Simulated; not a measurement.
# HfO₂: conductivity and thermopower by direction

HfO₂ in the tetragonal space group P4̄2₁m; a = 5.134 Å and c = 4.893 Å. The plot compares the c axis with directions perpendicular to it, at 300 K. The bands were computed in the unnamed code with r²SCAN on 8 × 8 × 8 k-points. Transport follows from them with one relaxation time τ for all states and with bands that stay as they are when carriers are added. The cell was relaxed with PBEsol.

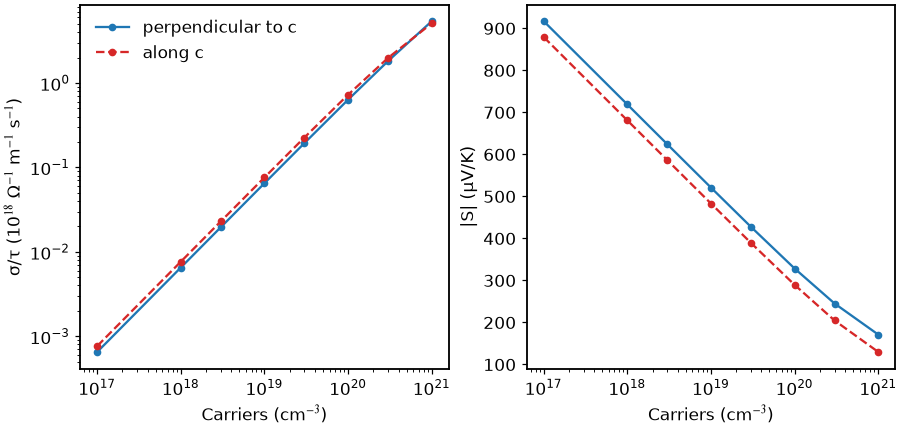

At 10²⁰ holes per cm³ σ/τ is 1.1 times as large along c as perpendicular to it, while |S| differs by 39 µV/K (328 perpendicular to c, 289 along it). The ratio is that of σ/τ; a relaxation time that depends on direction would change it. A crystal with so wide a gap can hardly be doped like this; the curves show what its bands alone would give. Spin–orbit coupling is left out; it would split the bands at the edges, which can change the curves for holes most. This is not the usual form of HfO₂, which has the space group P2₁/c.

Wall times in the study that this comes from, which may hold more runs than are used here (unnamed code, r2SCAN, HfO2, 12 atoms, k-mesh 4×4×4, cutoff 600 eV), all on 8 threads of Arm Neoverse V1, shared host:

| run | dense mesh | wall time |
| --- | --- | --- |
| SCF | – | 16 s |
| SCF, dense-mesh levels and bands, from a saved state | 8×8×8 | 77 s |
| SCF and states at listed k-points, from a saved state | – | 99 s |

Each time is that of one step. Some steps read the files of earlier runs, which need not all be listed here.
